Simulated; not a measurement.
# Charge state +1 of N_F in LiF (Fm-3m), part 2 of 2

Aim: the structure, spin and electronic states of N_F in LiF (Fm-3m) with charge +1. The model is a cell of 54 host atoms with 1 F taken out and 1 N put in.

Plane-wave PAW DFT, PBEsol; relaxation and single points of a defect supercell at fixed charge in a uniform background.

So far: The structure; Relaxation, PBEsol.

## 2. Relaxation, PBEsol (continued)

Level of this step: plane-wave PAW DFT, PBEsol; relaxation of all atoms of a defect supercell at fixed charge in a uniform background; PAW set soft_1.

Relaxation path:

| step | energy less that of the first step (eV) | largest force component (eV/Å) |
| --- | --- | --- |
| 1 | 0.0000 | 1.9010 |
| 2 | -1.0321 | 1.1743 |
| 3 | -1.5729 | 0.8398 |
| 4 | -1.7049 | 0.0384 |
| 5 | -1.7049 | 0.0386 |
| 6 | -1.7064 | 0.0041 |

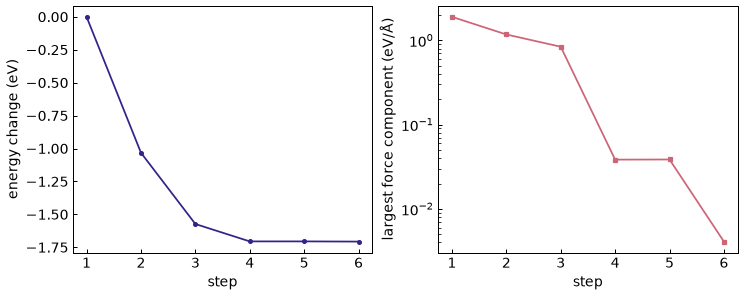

Energy and largest force along the relaxation.

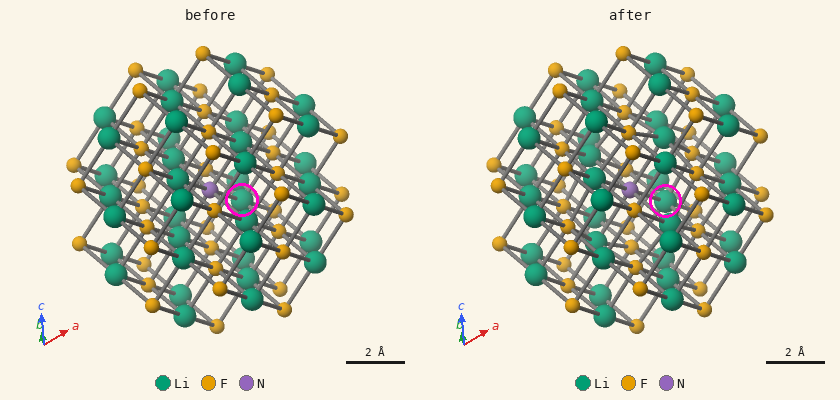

Before and after: the atoms that start within 5 Å of the centre. Li51, which moves most, is ringed if it is among them.

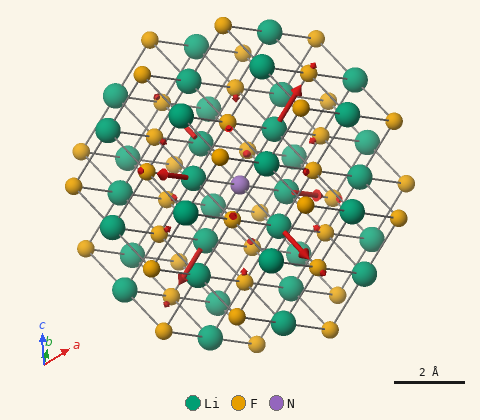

Displacements in the relaxation from the typed sites near the centre, exaggerated, the mean shift taken out; the longest in the cell stands for 0.21 Å.

The atoms that moved most (Å, from the sites as typed, ahead of the random displacement, the mean shift of all atoms taken out):

```csv
atom,dx,dy,dz,length
Li51,0.002,0.002,0.208,0.208
Li29,-0.002,-0.001,-0.208,0.208
Li47,0.003,0.207,0.002,0.207
Li33,-0.002,-0.207,-0.001,0.207
Li45,-0.207,-0.002,-0.002,0.207
Li35,0.207,0.002,0.002,0.207
F30,-0.025,-0.025,0.000,0.035
F22,0.025,0.000,0.025,0.035
```

The largest force component ends at 0.0041 eV/Å, within the tolerance of 0.02 eV/Å. The energy fell by 1.71 eV, counted from the randomly displaced start.

Neighbours of N28 at the end:

```csv
atom,distance (Å)
Li35,2.210
Li47,2.210
Li29,2.211
Li45,2.211
Li33,2.211
Li51,2.211
F30,2.797
F34,2.798
F22,2.798
F46,2.798
F10,2.798
F24,2.799
F26,2.799
F16,2.799
F12,2.799
F40,2.799
```

## 3. Single point on the relaxed structure

The relaxed structure is kept and the sampling changed to a 2×2×2 shifted mesh. This run also reports how far each state near the gap is spread, and the spin density at the nuclei.

The sampling is now a 2×2×2 shifted mesh.

Input file qp1_M3.point/input.yaml:

```yaml
crystal:
  checkpoint: "../qp1_M3.relax.run"
  host: checkpoint
total_charge: 1
basis:
  ecutwfc: 420
  xc_grid: 2
hamiltonian:
  xc: pbesol
  pseudopotentials: { kind: paw, paw: { folder: soft_1 }, xc_functional: pbe }
kpoints:
  mp_grid: { grid: [2, 2, 2], shift: [0.5, 0.5, 0.5] }
magnetization:
  spin_polarized: true
  initial_magnetization: 3
  spin_locking: { lock_magnetization: hard }
scf:
  occupations: { method: fermi_dirac, width: 0.01 }
  max_iter: 60
output:
  forces: true
  eigenvalues: true
  charged_corrections:
    epsilon: 2.09
    static_epsilon: 9.46
    defect_position: [0.5, 0.5, 0.5]
  eigenstates: { localisation: true }
  populations: true
  efg: {}
  band_densities: [{ bands: [v1, v1] }, { bands: [c1, c1] }]
  write_density: true
  write_potential: true
  volumetric_format: npy
checkpoint:
  read: "../qp1_M3.relax.run"
  write: "../qp1_M3.point.run"
  compress: false
  write_wavefunctions: false
  write_every: 100000
```

Run with:

```console
$ dft run input.yaml --threads 4 --pin off --max-ram 7536MiB --backend cpu --events-out ev --progress --plain --runs-dir out
```

Numbers of over 12 decimals in the logs are rounded to 6 here.

Output:

```text
[...]
crystal.checkpoint: the structure is that of <dir>, a `relax` run, at its step 6: its result, under pbesol at a charge of 1 e; 54 atoms read, 0 with a starting moment; crystal.structure_sha256 for this input is
[...]
Crystal: 54 atoms, lattice volume = 434.138 Å³
Basis set: ecut = 420 eV, 8441 PW (Γ), exchange–correlation on 120×120×120 points (8 copies of the dense FFT grid, shifted against one another)
Bands: 189, of which v1, the nominal top of the filled ones, is band 134 counted from 1 (133 counted from 0)
Symmetry: 1 space group operations
[...]
k-points: 4 of 8 (time reversal used)
[...]
Stability of the state it starts from, as read at its close in the collinear treatment: not read negative (Ritz values of 1 − χ₀K, real part plus size of imaginary part, from 0.89 to 1.2, by its mixing steps under no symmetry); [...]
Starting moments: Σ|m| = 3 μB on 54 of 54 sites; this step starts from the density that it was given
[...]
iter 1 solved again at ethr=1.52e-6 eV; its pass at ethr=3.10e-3 eV (dr2=4.05e-3 eV) is discarded
[...]
SCF iter   7: F=-26752.802878 eV  HF=-26752.802878 eV  |F-HF|=1.93e-9  |Δ(HF+E_count)|=   3.11e-8  Δρ=8.21e-7 (↑8.21e-7 ↓6.61e-7)  dr2=4.78e-9  dr2_m=3.16e-10  M=3.000 μB ∫|m|=3.055 μB  ethr=3.75e-11  ⟨swp⟩=13.5  Hψ=9099  notcnv=0
SCF 1 converged in 7 iterations: F = -26752.802878 eV  dr2 = 4.78e-9
[...]
SCF converged after 7 iterations
[...]
Magnetization: 3.0000 μB (135.0000 up, 132.0000 down)
Absolute magnetization: 3.0533 μB (∫|ρ↑−ρ↓|, with the PAW one-centre terms)
[...]
Per-site moments (μB) at R_I (Å): [(3.852626444278453e-5, 0.813786), (0.000787979, 0.824474), (0.000250495, 0.824476), [... 51 left out ...]
Free energy (F): -26752.802878 eV
[...]
Internal energy: -26752.802878 eV  (E = F + TS)
E sigma→0 (E₀):  -26752.802878 eV
Fermi energy:    2.288860 (↑ 5.748303, ↓ 2.271992) eV
[...]
--- Forces (eV/Å), atoms counted from 1 ---
  atom   1  Li    -0.00111487    -0.00011262    -0.00063648
  atom   2  F      0.00117297     0.00120785     0.00186899
  [... 23 atoms left out ...]
  atom  26  F      0.00389144     0.00434197    -0.00181524
  [... 1 atom left out ...]
  atom  28  N     -0.00098860    -0.00089833     0.00027479
  atom  29  Li     0.00972659     0.00740185    -0.01418774
  [... 2 atoms left out ...]
  atom  32  F      0.00065156     0.01253240    -0.01260550
  atom  33  Li     0.01094070    -0.01412294     0.00765958
  [... 1 atom left out ...]
  atom  35  Li     0.01534476    -0.01316416    -0.01149019
  [... 8 atoms left out ...]
  atom  44  F      0.01286976     0.00024563    -0.01386795
  atom  45  Li    -0.01459942     0.01114806     0.01157380
  [... 1 atom left out ...]
  atom  47  Li    -0.01426281     0.01448341    -0.00848682
  [... 3 atoms left out ...]
  atom  51  Li    -0.01102949    -0.00904250     0.01324652
  [... 3 atoms left out ...]
  max |Σ_I F_I| component: 6.20e-7 eV/Å
--- PAW observables at the nuclei: V_zz in 10²¹ V/m², potentials from the cell's mean, atoms counted from 1 ---
  [... 50 lines on atoms farther from the defect left out ...]
  atom  26  F  V_zz =    +1.135044   η = 0.9339   by run symmetry: allowed
            electrostatic potential = -734.666474 V   contact ρ = 3115.155941 e/Å³   contact ρ_s (e/Å³): all electrons +0.062929, valence +0.118421
  [... 2 lines on atoms farther from the defect left out ...]
  atom  28  N  V_zz =    +0.011396   η = 0.2143   by run symmetry: allowed
[...]
atom  29  Li V_zz =    +0.087175   η = 0.0026   by run symmetry: allowed
[...]
atom  32  F  V_zz =    +1.126904   η = 0.9442   by run symmetry: allowed
[...]
atom  33  Li V_zz =    +0.087305   η = 0.0022   by run symmetry: allowed
[...]
atom  35  Li V_zz =    +0.087297   η = 0.0013   by run symmetry: allowed
[...]
atom  44  F  V_zz =    +1.128146   η = 0.9412   by run symmetry: allowed
[...]
atom  45  Li V_zz =    +0.087422   η = 0.0019   by run symmetry: allowed
[...]
atom  47  Li V_zz =    +0.087222   η = 0.0008   by run symmetry: allowed
[...]
atom  51  Li V_zz =    +0.086982   η = 0.0013   by run symmetry: allowed
[...]
--- Charged-cell corrections in eV (Makov–Payne, q = +1.000 e, ε = 2.090 of the electrons, 9.460 with the ions) ---
[...]
E_corr1          = +1.314032  (monopole, q²α_M/2εL)
  F Makov-Payne    = n/a  (the rows are of the electrons' constant alone; dft place-levels tells what screens the charge)
[...]
--- Band table (eV; the first three rows and the last of 8) ---
[...]
[... further k-points left out ...]
--- Löwdin populations: 54 sites ---
  site symbol       q [e]    m [muB]
     0     Li      2.2163     0.0002
     1      F      7.7153     0.0009
  [... 23 atoms left out ...]
    25      F      7.7001     0.0267
  [... 1 atom left out ...]
    27      N      5.0957     2.6836
    28     Li      2.2259    -0.0013
  [... 2 atoms left out ...]
    31      F      7.6999     0.0269
    32     Li      2.2259    -0.0013
  [... 1 atom left out ...]
    34     Li      2.2259    -0.0013
  [... 8 atoms left out ...]
    43      F      7.6998     0.0269
    44     Li      2.2259    -0.0013
  [... 1 atom left out ...]
    46     Li      2.2259    -0.0013
  [... 3 atoms left out ...]
    50     Li      2.2259    -0.0013
  [... 3 atoms left out ...]
  spilling = 0.005768 (of n_electrons = 267.000000)
--- Band densities, each state counted as filled ---
  window                                       electrons  max residual (eV)  cut levels
  bands: [v1, v1]                    1.000000 + 1.000000             1.7e-4           2
  bands: [c1, c1]                    1.000000 + 1.000000             1.7e-4           2
```

It took 72 s on 4 threads of Arm Neoverse V1, shared host; peak memory 2 GiB; 4.4 min of CPU time.

Under PBEsol at a 2×2×2 shifted mesh the largest force component on this structure is 0.02 eV/Å.

States next to the filling edge at the first k-point, on the run's own zero (eigenstates.tsv). The participation number counts the atoms that a state is spread over, of 54; bands count from 0.

```csv
spin,band,energy (eV),occupation,participation,largest share on,share
down,126,0.913,1.00,18.0,F4,0.10
down,127,0.913,1.00,17.9,F20,0.11
down,128,0.923,1.00,22.0,F54,0.08
down,129,0.923,1.00,21.8,F54,0.08
down,130,1.006,1.00,24.9,F20,0.07
down,131,1.006,1.00,24.9,F52,0.07
down,132,3.575,0.00,1.7,N28,0.76
down,133,3.632,0.00,1.7,N28,0.75
down,134,3.633,0.00,1.7,N28,0.75
down,135,10.497,0.00,53.2,Li23,0.02
down,136,11.461,0.00,50.9,F2,0.03
up,129,0.896,1.00,18.8,F54,0.10
up,130,0.896,1.00,18.7,F54,0.09
up,131,0.942,1.00,18.2,F8,0.10
up,132,0.942,1.00,18.2,F20,0.11
up,133,1.042,1.00,24.0,N28,0.08
up,134,1.042,1.00,23.9,N28,0.08
up,135,10.442,0.00,53.6,Li23,0.02
up,136,11.418,0.00,51.4,F2,0.03
up,137,11.753,0.00,51.3,Li31,0.03
up,138,11.827,0.00,42.5,F32,0.04
up,139,11.827,0.00,42.5,F44,0.03
```

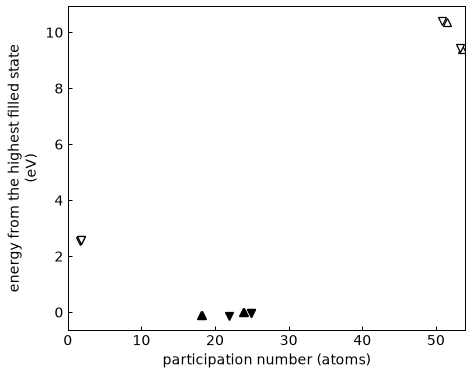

States next to the filling edge at the first k-point: energy against spread. Filled marks are occupied, open marks empty; triangles up and down are the spins.

Under PBEsol at the first k-point of a 2×2×2 shifted mesh, the highest filled state is spin up, spread over 24 of 54 atoms, and the lowest empty one, 2.53 eV above it, is spin down, spread over 2 of 54 atoms.

Valence electrons by atom (Löwdin), nearest atoms first, with the excess over far atoms of the same element, which can also hold differences between inequivalent host sites (the log counts sites from 0):

| atom | distance from the centre (Å) | electrons | excess |
| --- | --- | --- | --- |
| N28 | 0.01 | 5.096 | - |
| Li33 | 2.21 | 2.226 | 0.009 |
| Li51 | 2.21 | 2.226 | 0.009 |
| Li45 | 2.21 | 2.226 | 0.009 |
| Li35 | 2.21 | 2.226 | 0.009 |
| Li47 | 2.21 | 2.226 | 0.009 |
| Li29 | 2.21 | 2.226 | 0.009 |
| F32 | 2.79 | 7.700 | -0.017 |

The largest moments in the atoms' spheres: N28 2.18, F16 0.03, F40 0.03, F24 0.03, F44 0.03, F12 0.03 μB.

Isotropic hyperfine couplings from the contact spin densities (Fermi contact term with core polarisation, no dipolar part), the largest:

| atom | isotope | distance from the centre (Å) | contact spin density (e/Å³) | A (MHz) |
| --- | --- | --- | --- | --- |
| F30 | 19F | 2.80 | 0.0632 | 13.1 |
| F34 | 19F | 2.80 | 0.0631 | 13.1 |
| F10 | 19F | 2.80 | 0.0631 | 13.1 |
| F22 | 19F | 2.80 | 0.0631 | 13.1 |
| F46 | 19F | 2.80 | 0.0631 | 13.1 |
| F24 | 19F | 2.80 | 0.0631 | 13.1 |
| F16 | 19F | 2.80 | 0.0630 | 13.1 |
| F40 | 19F | 2.80 | 0.0630 | 13.1 |
| F12 | 19F | 2.80 | 0.0630 | 13.1 |
| F44 | 19F | 2.80 | 0.0629 | 13.1 |

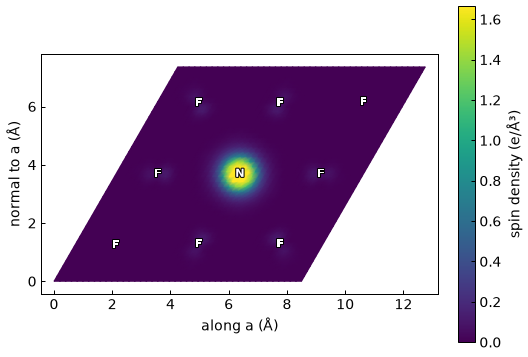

Spin density in the ac plane at fractional y = 0.500, through the centre, with atoms of F and N within 0.45 Å of it.

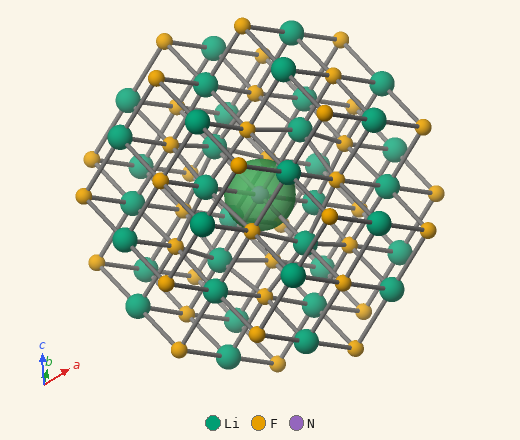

Surface of spin density = 0.14 e/Å³, which holds about 70 % of the integral of its size. Atoms within 5.5 Å of the centre are drawn.

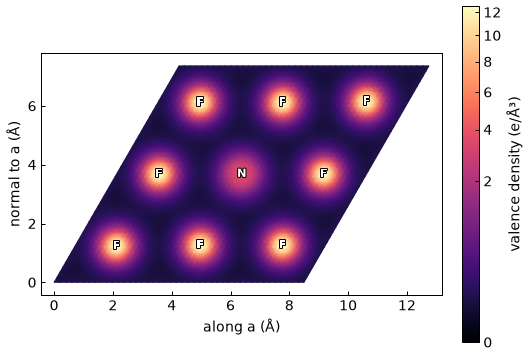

Valence density in the ac plane at fractional y = 0.500, through the centre, with atoms of F and N within 0.45 Å of it. It is the smooth field of the valence electrons, not physical close to the nuclei. The colour scale is stretched toward low values.

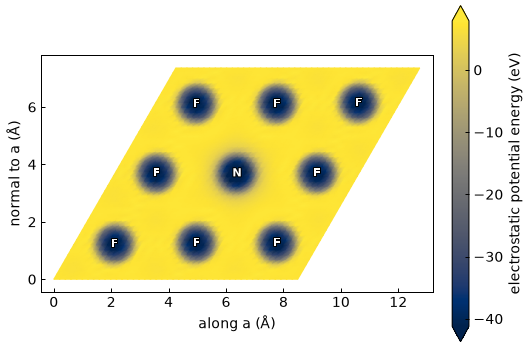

Electrostatic potential energy in the ac plane at fractional y = 0.500, through the centre, with atoms of F and N within 0.45 Å of it. With pseudopotentials it is smooth inside the atoms' cores, unlike the true potential.

From the caveats of place-levels on the PBEsol run of this state at a 2×2×2 shifted mesh, each cut to its opening words:

- charge +1 (3 μB): its alignment with the host at atomic sites is doubtful: the cell is too small to show whether the defect's potential has decayed: take a larger one

## 4. Outcome

| Property | Result |
| --- | --- |
| charge | +1 |
| total moment | 3.00 μB, locked in the input |
| energy gained in the first finished relaxation of this state as set up | 1.71 eV, from the randomly displaced start |
| largest displacement from the ideal sites | 0.21 Å |
| neighbours of N28 | Li 2.21, Li 2.21, Li 2.21, Li 2.21, Li 2.21, Li 2.21 Å |
| correction by place-levels, image charge and alignment (PBEsol) | 0.33 eV |
| move of N28 off its site | 0.00 Å |
| highest filled state at the first k-point | spin up, spread over 24 of 54 atoms |
| lowest empty state at the first k-point | 2.53 eV above it, spin down, spread over 2 of 54 atoms |
| largest moment in an atom's sphere | 2.18 μB on N28 |
| largest contact hyperfine coupling | 13.1 MHz (19F, F30) |

What this shows: At charge +1 the cell relaxes by 1.71 eV from its start (a figure that depends in part on that start) in its first finished relaxation; after the last one (PBEsol) atoms stand up to 0.21 Å from the ideal sites; at the first k-point the highest filled state is spread over 24 of 54 atoms and the lowest empty one lies 2.53 eV above it. place-levels (PBEsol) holds charge +1 at 3 μB (lowest) and 1 μB (1.00 eV over the lowest), and puts (+1/0) at 2.54 eV above the valence top, with a gap of 9.06 eV. The energy fell by 1.706 eV from the randomly displaced start; against the sites as typed, Li51 ends farthest off, by 0.21 Å, once the mean shift is taken out. Against a neutral run at the same places, place-levels reads the difference in charge as narrow (0.70 Å where it is widest against the cell, wide from 1.20 Å); the carrier so read can be that of either run. What this leaves open: the images are only 8.5 Å apart; PBEsol makes the gap too small and tends to spread out bound carriers.

[Logs are printed without paths, hosts, clocks, repeated set-up lines and the standing remarks that a program may print on its own settings, such as how far it seeks lower states.]

[Hosts, paths, dates, database ids (printed as entryN), source tags and the programs' standing remarks are cut or masked in the printed files.]

[A defect's name tells the site on which it was built; relaxed atoms can leave that site.]

[For some hosts the program warned that the k-mesh of the response run may be too coarse for force constants and the static dielectric constant; such warnings are not shown here.]
